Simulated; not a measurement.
**Dielectric function and optical constants of ZrSiS**

Aim: the dielectric function of ZrSiS, and the optical constants that follow from it.

Program: an electronic-structure code. Level of theory: DFT, PBEsol, plane-wave PAW, default files, scalar-relativistic, independent-particle optical response without local fields. Results are calculated unless marked as measured.

### Step 1. The structure

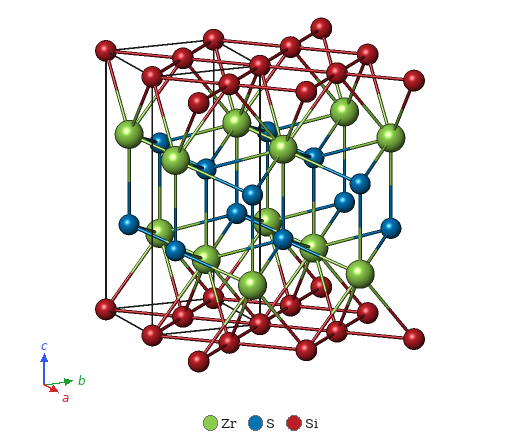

The starting structure, seen slightly off an axis (zirconium green, sulfur blue, silicon red). 2×2×1 cells are drawn. Some periodic images of atoms are drawn too.

### Step 2. Ground state and bands

The self-consistent density comes first; it also tells whether there is a gap, which decides the occupations and the need for a Drude term.

This step: DFT, PBEsol, plane-wave PAW, default files, scalar-relativistic, ground state.

Input file input.yaml:

```yaml
crystal:
  lattice:
    - [3.544, 0.0, 0.0]
    - [0.0, 3.544, 0.0]
    - [0.0, 0.0, 8.055]
  atoms:
    - { symbol: Zr, position: [0.5, 0.0, 0.7275] }
    - { symbol: Zr, position: [0.0, 0.5, 0.2725] }
    - { symbol: S, position: [0.5, 0.0, 0.378] }
    - { symbol: S, position: [0.0, 0.5, 0.622] }
    - { symbol: Si, position: [0.5, 0.5, 0.0] }
    - { symbol: Si, position: [0.0, 0.0, 0.0] }
kpoints:
  mp_grid: { grid: [6, 6, 3] }
  band_path:
    path:
      - [[0.0, 0.0, 0.0], [0.0, 0.5, 0.0], [0.5, 0.5, 0.0], [0.0, 0.0, 0.0], [0.0, 0.0, 0.5], [0.0, 0.5, 0.5], [0.5, 0.5, 0.5], [0.0, 0.0, 0.5]]
      - [[0.0, 0.5, 0.0], [0.0, 0.5, 0.5]]
      - [[0.5, 0.5, 0.0], [0.5, 0.5, 0.5]]
    npoints: 7
scf:
  occupations: { method: fermi_dirac, width: 0.05 }
  n_extra_bands: 10
hamiltonian:
  xc: pbesol
  pseudopotentials: { kind: paw }
output:
  forces: true
  stress: true
  populations: true
  write_bands: true
  write_density: true
  write_potential: true
  elf: true
  volumetric_format: npy
```

The run is started by

```
dft run input.yaml --threads 4 --pin off --max-ram 8192MiB --backend cpu --events-out ev --progress --plain --runs-dir out
```

Numbers of over 12 decimals in the logs are rounded to 6 here.

The log of the run:

```text
scf.n_extra_bands = 10 over 22 filled bands (N_el = 44.0): the run solves 32 bands
Engine: dft, aarch64-unknown-linux-gnu
Pseudopotentials: kind: paw
Pseudopotential: Zr, paw, valence charge 12, recommended cutoff 420 eV (normal), Zr.paw
Pseudopotential: S, paw, valence charge 6, recommended cutoff 420 eV (normal), S.paw
Pseudopotential: Si, paw, valence charge 4, recommended cutoff 420 eV (normal), Si.paw
Functional definition: PBEsol
  exchange = pbesol_x
  correlation = pbesol_c
Crystal: 6 atoms, lattice volume = 101.170 Å³
Basis set: ecut = 420 eV, 1959 PW (Γ), exchange–correlation on 48×48×108 points (8 copies of the dense FFT grid, shifted against one another)
Bands: 32, of which v1, the nominal top of the filled ones, is band 22 counted from 1 (21 counted from 0)
Symmetry: 16 space group operations
Space group: P4/nmm (ITA 129), of the structure as read, at distance tolerance 4.7e-5 Å
k-points: 20 of 108
Non-local potential: Zr, projectors of the file, l = 0: 3, l = 1: 2, l = 2: 2, l = 3: 2
Non-local potential: S, projectors of the file, l = 0: 2, l = 1: 2, l = 2: 2
Non-local potential: Si, projectors of the file, l = 0: 2, l = 1: 2, l = 2: 2
PAW form: soft (Blöchl's): semilocal exchange-correlation on the pseudo side does not see the compensation charge
PAW frozen core: Zr, regenerated for the run's functional, and the local potential with it (the file was generated under x = pbe(κ = 0.804, μ = 0.219515), c = pbe(β = 0.066725))
PAW frozen core: S, regenerated for the run's functional, and the local potential with it (the file was generated under x = pbe(κ = 0.804, μ = 0.219515), c = pbe(β = 0.066725))
PAW frozen core: Si, regenerated for the run's functional, and the local potential with it (the file was generated under x = pbe(κ = 0.804, μ = 0.219515), c = pbe(β = 0.066725))
PAW one-centre angular grid: Zr, 590 points (default); XC on 64 Gauss nodes
PAW one-centre angular grid: S, 110 points (default); XC on 64 Gauss nodes
PAW one-centre angular grid: Si, 110 points (default); XC on 64 Gauss nodes
Initial density: superposition of atomic densities (neutral atoms: chi_scale 0, normalization atom), corrected by the library's trained network
Initial wavefunctions: pseudopotential atomic-orbital guess
Functional: x = pbesol(κ = 0.804, μ = 0.123457), c = pbesol(β = 0.046)
SCF iter   1: F=—  HF=-11278.097314 eV  |F-HF|=—  |Δ(HF+E_count)|=         —  Δρ=5.55e-3  dr2=4.46e-2  ethr=1.77e-3  ⟨swp⟩=6.0  Hψ=2990  notcnv=0  defer=5
preconditioner: auto → Resta (q_TF=auto, 2.375 Å⁻¹)  ε∞=6.4  [insulator: Δε(μ)=0.214 eV  Ē_g=8.417 eV  σ=0.050 eV  W_gap=0.78  n_scr=26 (ndim 8)  ℏωp=19.5 eV  f_vac=0.000  D(μ)=0.75/eV (n_scr^D=2)  ε∞_Penn≈6.4]
SCF iter   2: F=—  HF=-11278.092460 eV  |F-HF|=—  |Δ(HF+E_count)|=   4.85e-3  Δρ=3.00e-3  dr2=1.13e-2  ethr=1.01e-4  ⟨swp⟩=1.2  Hψ=811  notcnv=0  defer=16
SCF iter   3: F=—  HF=-11278.091298 eV  |F-HF|=—  |Δ(HF+E_count)|=   1.16e-3  Δρ=3.65e-4  dr2=1.62e-4  ethr=2.56e-5  ⟨swp⟩=2.0  Hψ=818  notcnv=0  defer=16
SCF iter   4: F=—  HF=-11278.091286 eV  |F-HF|=—  |Δ(HF+E_count)|=   1.18e-5  Δρ=7.33e-5  dr2=3.86e-6  ethr=3.69e-7  ⟨swp⟩=2.3  Hψ=883  notcnv=0  defer=16
SCF iter   5: F=—  HF=-11278.091444 eV  |F-HF|=—  |Δ(HF+E_count)|=   1.58e-4  Δρ=1.14e-5  dr2=1.98e-7  ethr=8.78e-9  ⟨swp⟩=2.1  Hψ=941  notcnv=0  defer=16
SCF iter   6: F=-11278.091444 eV  HF=-11278.091444 eV  |F-HF|=2.82e-10  |Δ(HF+E_count)|=   6.00e-9  Δρ=1.51e-6  dr2=2.03e-9  ethr=2.27e-10  ⟨swp⟩=11.5  Hψ=3981  notcnv=0
SCF 1 converged in 6 iterations: F = -11278.091444 eV  dr2 = 2.03e-9
  greatest PAW one-centre occupation: 0.996 electrons in one spin orbital (limit 2), on the Zr atom at site 1 (counted from 0), in its partial waves of l = 0
NSCF: frozen V_eff on 66 k-points
SCF converged after 6 iterations
Free energy (F): -11278.091444 eV
Harris-Foulkes:  -11278.091444 eV  (|F-HF|=2.82e-10)
Internal energy: -11278.084913 eV  (E = F + TS)
E sigma→0 (E₀):  -11278.088179 eV
Entropy (-TS):   -0.006530 eV (-1.088 meV/atom)
Fermi energy:    12.691151 eV
--- Per-component energies (eV) ---
  E_band       = -129.010552
  E_kinetic    = 968.441906
  E_local      = -1611.881828  (includes V_loc(G=0)·N_el)
  E_nonlocal   = 269.107069
  E_hartree    = 539.908892
  E_xc         = -628.798751
  E_vxc        = -657.472311  (∫ρ·V_xc dr)
  E_paw        = -7965.698871  (= ΣΔE_a)
  E_vpaw       = -177.023466  (= ΣTr[D̂ρ^β])
  E_aug_tail   = 0.000061  (compensation charges beyond the density's cutoff)
  E_ewald      = -2849.681852
  E_core_change = 0.518461  (= ΣΔE_core)
  E_smearing   = -0.006530  (= −TS)
  E_closure    = 0.000000  (closes the sum)
  Σ components = -11278.091444   (vs F -11278.091444, Δ=0.00e0)
--- Forces (eV/Å), atoms counted from 1 ---
  atom   1  Zr     0.00000000     0.00000000     0.24664135
  atom   2  Zr     0.00000000     0.00000000    -0.24664135
  atom   3  S      0.00000000     0.00000000     0.05113641
  atom   4  S      0.00000000     0.00000000    -0.05113641
  atom   5  Si     0.00000000     0.00000000    -0.00000000
  atom   6  Si     0.00000000     0.00000000    -0.00000000
  max |Σ_I F_I| component: 1.73e-18 eV/Å
--- Stress (GPa, compression-positive) ---
       -2.231054       0.000000       0.000000
        0.000000      -2.231054       0.000000
        0.000000       0.000000      -2.697440
  P = ⅓ Tr σ = -2.3865 GPa (-23.865 kbar)
--- Band table (eV; the first three rows and the last of 20) ---
  k-point 0: bands = [... 18 lower, 10.4410, 10.5677, 10.5677, 11.5187, 12.9894, 13.4384, 13.9297, 13.9576, ... 6 higher]
  k-point 1: bands = [... 18 lower, 10.2324, 10.4586, 10.6132, 10.6132, 13.5032, 13.7689, 13.9714, 14.1121, ... 6 higher]
  k-point 2: bands = [... 18 lower, 10.3575, 10.9988, 11.2295, 11.6352, 13.3316, 13.4290, 13.4710, 14.2892, ... 6 higher]
  k-point 19: bands = [... 18 lower, 8.8951, 8.8951, 10.5189, 10.5189, 14.2402, 14.2402, 15.6053, 15.6053, ... 6 higher]
--- Löwdin populations: 6 sites ---
  site symbol       q [e]
     0     Zr     11.5441
     1     Zr     11.5441
     2      S      6.2236
     3      S      6.2236
     4     Si      4.0888
     5     Si      4.0888
  spilling = 0.006522 (of n_electrons = 44.000000)
```

The job ended after 2.5 s (4 threads of Arm Neoverse V1, shared host; peak memory 0.43 GiB; 9.2 s of CPU time).

Reading the cycles: dr2 is the Hartree energy of the density residual (eV), the measure of convergence; HF is the Harris–Foulkes estimate of the energy, which meets the free energy F at convergence.

This step gave:

```
free energy         : -11278.0914 eV
Fermi energy        : 12.69 eV
electrons           : 44
symmetry operations : 16
pressure            : -2.387 GPa
volume              : 101.2 Å³
gap on the path     : 0 eV
```

There are states at the Fermi level within the smearing, so the occupations stay smeared and the carriers get a Drude term. The cell is left with a pressure of -2.4 GPa and forces up to 0.25 eV/Å, as it stands unrelaxed at this level.

Electronic bands along the path, in eV, zero at the Fermi level; # counts the bands kept:

| point | #9 | #10 | #11 | #12 | #13 | #14 | #15 | #16 |
| --- | --- | --- | --- | --- | --- | --- | --- | --- |
| Γ | -2.25 | -2.12 | -2.12 | -1.17 | 0.30 | 0.75 | 1.24 | 1.27 |
| X | -1.82 | -1.82 | -0.57 | -0.57 | 0.78 | 0.78 | 2.20 | 2.20 |
| M | -3.80 | -3.80 | -2.17 | -2.17 | 2.86 | 2.86 | 2.93 | 2.93 |
| Γ | -2.25 | -2.12 | -2.12 | -1.17 | 0.30 | 0.75 | 1.24 | 1.27 |
| Z | -2.60 | -2.54 | -2.07 | -2.07 | 1.20 | 1.29 | 1.30 | 1.41 |
| R | -1.98 | -1.98 | -0.33 | -0.33 | 0.86 | 0.86 | 1.82 | 1.82 |
| A | -3.66 | -3.66 | -2.17 | -2.17 | 1.24 | 1.24 | 2.93 | 2.93 |
| Z | -2.60 | -2.54 | -2.07 | -2.07 | 1.20 | 1.29 | 1.30 | 1.41 |
| jump to X | -1.82 | -1.82 | -0.57 | -0.57 | 0.78 | 0.78 | 2.20 | 2.20 |
| R | -1.98 | -1.98 | -0.33 | -0.33 | 0.86 | 0.86 | 1.82 | 1.82 |
| jump to M | -3.80 | -3.80 | -2.17 | -2.17 | 2.86 | 2.86 | 2.93 | 2.93 |
| A | -3.66 | -3.66 | -2.17 | -2.17 | 1.24 | 1.24 | 2.93 | 2.93 |

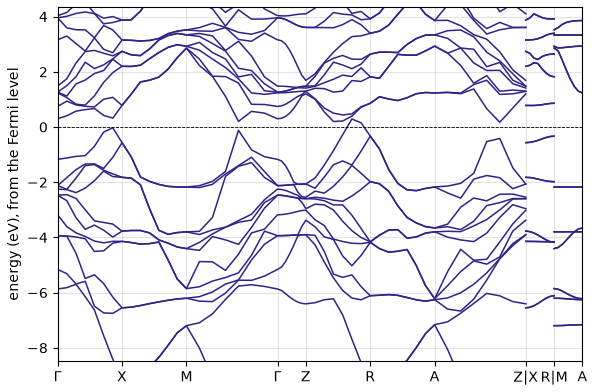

Electronic bands along the path.

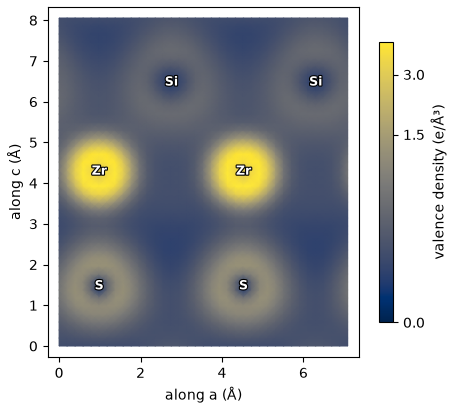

Valence density in the ac plane at fractional y = 0.000, with atoms of Zr and S and Si within 0.2 Å of it. It is the smooth field of the valence electrons, not physical close to the nuclei. The map starts off the cell's origin, so that atoms lie inside it. The colour scale is stretched toward low values.

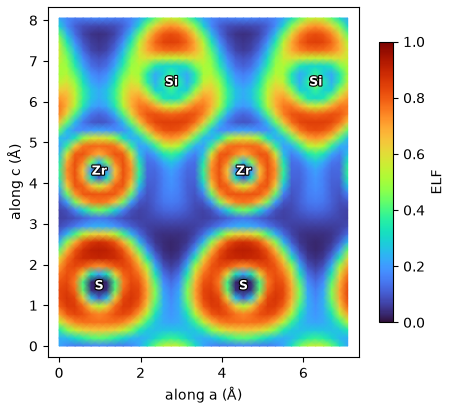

ELF in the ac plane at fractional y = 0.000, with atoms of Zr and S and Si within 0.2 Å of it. It is the smooth field of the valence electrons, not physical close to the nuclei. The map starts off the cell's origin, so that atoms lie inside it.

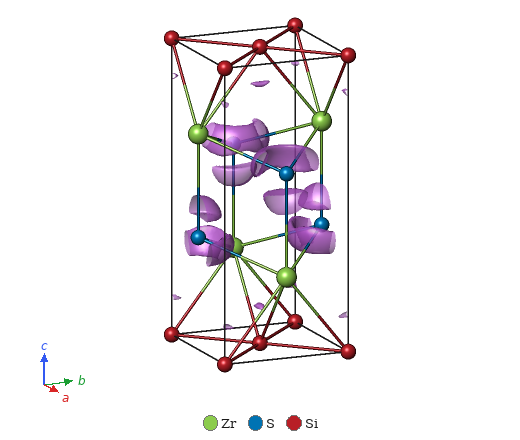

Surface of ELF = 0.84.

### Step 3. Spectrum

With the density converged, the vertical transitions are summed over the zone.

This step: DFT, PBEsol, plane-wave PAW, default files, scalar-relativistic, independent-particle optical response without local fields.

input.yaml, the sections that differ from step 2:

```yaml
kpoints:
  mp_grid: { grid: [8, 8, 4] }
scf:
  occupations: { method: fermi_dirac, width: 0.05 }
output:
  optics:
    e_range: [0, 20]
    de: 0.05
    sigma: 0.1
    drude_damping: 0.05
    nscf_kmesh: { grid: [10, 10, 4] }
    bands: { spectra_wanted_up_to: 20 }
# crystal, hamiltonian: as in step 2
```

The log of the run:

```text
[...]
Crystal: 6 atoms, lattice volume = 101.170 Å³
Basis set: ecut = 420 eV, 1959 PW (Γ)
Bands: 28, of which v1, the nominal top of the filled ones, is band 22 counted from 1 (21 counted from 0)
Symmetry: 16 space group operations
[...]
k-points: 45 of 256
[...]
SCF iter   1: F=—  HF=-11278.090086 eV  |F-HF|=—  |Δ(HF+E_count)|=         —  Δρ=5.77e-3  dr2=5.61e-2  ethr=1.77e-3  ⟨swp⟩=6.2  Hψ=5986  notcnv=0
[...]
SCF iter   9: F=-11278.081812 eV  HF=-11278.081812 eV  |F-HF|=1.82e-12  |Δ(HF+E_count)|=    0.00e0  Δρ=6.27e-8  dr2=4.11e-12  ethr=1.00e-12  ⟨swp⟩=3.2  Hψ=3922  notcnv=0
SCF 1 converged in 9 iterations: F = -11278.081812 eV  dr2 = 4.11e-12
[...]
NSCF: frozen V_eff on 63 k-points
output.optics: what the bands over the 77 summed would add to eps1, eps2 and the energy-loss function is held between a lower and an upper bound (9 Lanczos steps). eps1, eps2 and their loss function (loss_summed_bands) are given on every row as the summed bands alone make them. Along an axis, on a row where the two bounds hold the loss function to about 1 % of the greater of itself and 0.5 % of |1/eps|, its cell (loss_completed) is given, with the completed eps1 and eps2 that it is formed of (a cell that is left empty reads nan in the table and null in the record). The two bounds hold it so along every axis on all 400 rows up to 20.000 eV. [rest of the remark cut]
SCF converged after 9 iterations
Free energy (F): -11278.081812 eV
[...]
Internal energy: -11278.072870 eV  (E = F + TS)
E sigma→0 (E₀):  -11278.077341 eV
Entropy (-TS):   -0.008942 eV (-1.490 meV/atom)
Fermi energy:    12.807460 eV
[...]
--- Band table (eV; the first three rows and the last of 45) ---
  k-point 0: bands = [... 18 lower, 10.4410, 10.5683, 10.5683, 11.5207, 12.9939, 13.4316, 13.9338, 13.9646, ... 2 higher]
  k-point 1: bands = [... 18 lower, 10.3066, 10.5996, 10.5996, 10.8698, 13.2774, 13.6465, 13.9593, 14.0644, ... 2 higher]
  k-point 2: bands = [... 18 lower, 10.0876, 10.1488, 10.6234, 10.6234, 13.8851, 13.9958, 13.9970, 14.1071, ... 2 higher]
  k-point 44: bands = [... 18 lower, 9.0352, 9.0352, 10.5163, 10.5163, 13.9305, 13.9305, 15.6278, 15.6278, ... 2 higher]
```

It took 1.8 min on 4 threads; peak memory 2.1 GiB; 6.9 min of CPU time.

Numbers from this step:

| Quantity | Value |
| --- | --- |
| main peak of the optical conductivity above 1 eV, first axis | 6.526 eV |
| Drude plasma energy, first axis | 3.548 eV |
| bands summed | 77 |
| spectra valid up to | 25.49 eV |
| program's estimate of the k-sum error in Im epsilon | 0.07 % |
| electrons in the f-sum | 37.78 |

The Im ε has structure finer than the step of the table below, so its rows give means over 2 eV, whole bins alone (the curve runs from 0.3 to 20 eV). Peaks (eV: height): E ∥ x or y 1.4: 25.0, 3.2: 17.8; E ∥ z 3.7: 24.7, 4.9: 20.4.

Im ε against photon energy; means over each step:

| photon energy (eV) | E ∥ x or y | E ∥ z |
| --- | --- | --- |
| 2 | 16.3 | 13.4 |
| 4 | 14.1 | 19.6 |
| 6 | 12.0 | 10.2 |
| 8 | 4.98 | 4.54 |
| 10 | 2.33 | 2.70 |
| 12 | 1.76 | 1.99 |
| 14 | 0.967 | 0.996 |
| 16 | 0.522 | 0.585 |
| 18 | 0.214 | 0.345 |

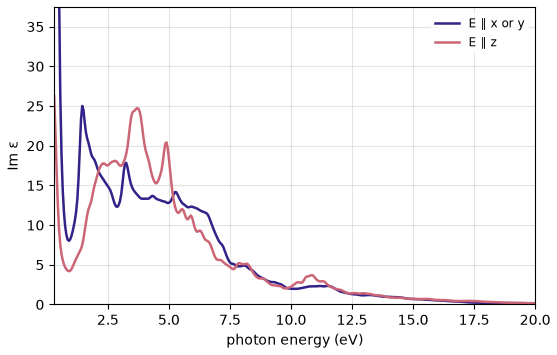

Im ε, plotted against photon energy. Below 1 eV the curve runs off the scale.

[end of part 1 of 2]

[Logs are printed without paths, hosts, clocks, repeated set-up lines and the standing remarks that a program may print on its own settings, such as how far it seeks lower states.]

[Hosts, paths, dates, database ids (printed as entryN), source tags and the programs' standing remarks are cut or masked in the printed files.]
